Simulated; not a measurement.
Single-point calculation, with input and output: Si$_{8}$O (part 1 of 3)

System: Si$_{8}$O (slab, 9 atoms in the cell).
Method: DFT PBE+D3(BJ), scalar-relativistic, plane waves, PAW, PAW set soft_1, spin-polarised.

The structure derives from a Materials Project entry. Figures and captions count atoms from 1; the log counts them from 0 in places.

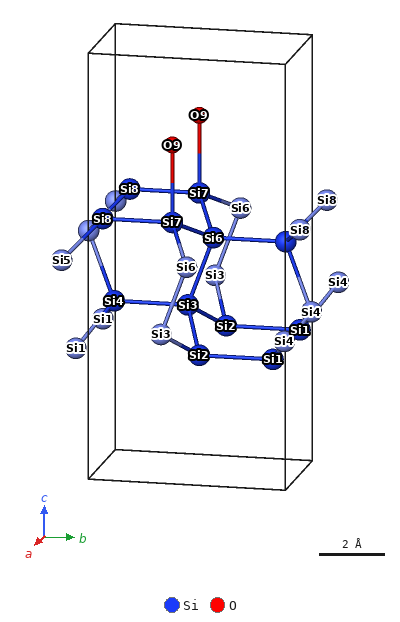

*The input geometry (ball-and-stick view of the cell of the calculation, with the vacuum cut short, seen slightly off an axis; neighbours outside the cell are drawn fainter; atoms are numbered from 1 in the order of the input). An atom can appear more than once, as a periodic image.*

Input file:
```yaml
crystal:
  lattice:
    - [3.8155170209, 0.0, 0.0]
    - [0.0, 6.3129357835, 0.0]
    - [0.0, 0.0, 21.3318711348]
  atoms:
    - { symbol: Si, position: [0.0, 0.9369021389, 0.1875128522] }
    - { symbol: Si, position: [0.0, 0.5630978611, 0.1875128522] }
    - { symbol: Si, position: [0.5, 0.4369021389, 0.2391466205] }
    - { symbol: Si, position: [0.5, 0.0630978611, 0.2391466205] }
    - { symbol: Si, position: [0.5, 0.9332664455, 0.3430438269] }
    - { symbol: Si, position: [0.5, 0.5667335545, 0.3430438269] }
    - { symbol: Si, position: [0.0, 0.4266292811, 0.3858954089] }
    - { symbol: Si, position: [0.0, 0.0733707189, 0.3858954089] }
    - { symbol: O, position: [0.0, 0.4266292811, 0.5030909416], spin: 2.0 }
basis:
  ecutwfc: 420
kpoints:
  mp_grid: { grid: [7, 4, 1] }
hamiltonian:
  xc: pbe
  pseudopotentials: { kind: paw, paw: { folder: soft_1 } }
  dispersion: d3bj
scf:
  occupations: { method: gaussian, width: 0.05 }
output:
  forces: true
  eigenvalues: true
  populations: true
  write_density: true
  write_potential: true
  elf: true
  volumetric_format: npy
magnetization:
  spin_polarized: true
efield:
  axis: 3
  dipole_correction: true
  ramp_width: 0.04
```

Run as:
```bash
dft run input.yaml --threads 1 --pin off --max-ram 3072MiB --backend cpu --events-out ev --progress --plain --runs-dir out
```

Output:
```
Engine: dft, aarch64-unknown-linux-gnu
Pseudopotentials: kind: paw
Pseudopotential: Si, paw, valence charge 4, recommended cutoff 420 eV (normal), [file]
Pseudopotential: O, paw, valence charge 6, recommended cutoff 420 eV (normal), [file]
Functional definition: PBE
  parameter kappa = 0.804
  parameter beta = 0.06672455060314922
  exchange = pbe_x(kappa = kappa, mu = beta*pi^2/3)
  correlation = pbe_c(beta = beta)
Crystal: 9 atoms, lattice volume = 513.823 Å³
Basis set: ecut = 420 eV, 10099 PW (Γ), exchange–correlation on 54×90×288 points (8 copies of the dense FFT grid, shifted against one another)
Bands: 29, of which v1, the nominal top of the filled ones, is band 19 counted from 1 (18 counted from 0)
Symmetry: 2 space group operations
k-points: 12 of 28 (time reversal used)
Non-local potential: Si, projectors of the file, l = 0: 2, l = 1: 2, l = 2: 1
Non-local potential: O, projectors of the file, l = 0: 2, l = 1: 2, l = 2: 1
PAW form: soft (Blöchl's): semilocal exchange-correlation on the pseudo side does not see the compensation charge
PAW one-centre angular grid: Si, 110 points (default); XC on 64 Gauss nodes
PAW one-centre angular grid: O, 110 points (default); XC on 64 Gauss nodes
Initial density: superposition of atomic densities (neutral atoms: chi_scale 0, normalization atom)
Starting moments: Σ|m| = 2 μB on 1 of 9 sites
Initial wavefunctions: pseudopotential atomic-orbital guess
Functional: x = pbe(κ = 0.804, μ = 0.2195149727645171), c = pbe(β = 0.06672455060314922)
```

Run time: the PBE+D3(BJ) single point behind this (9 atoms in its input) needed 1.9 min on one thread of Arm Neoverse V1, with a peak memory of 0.69 GiB. The host was shared, and the program was a development build.
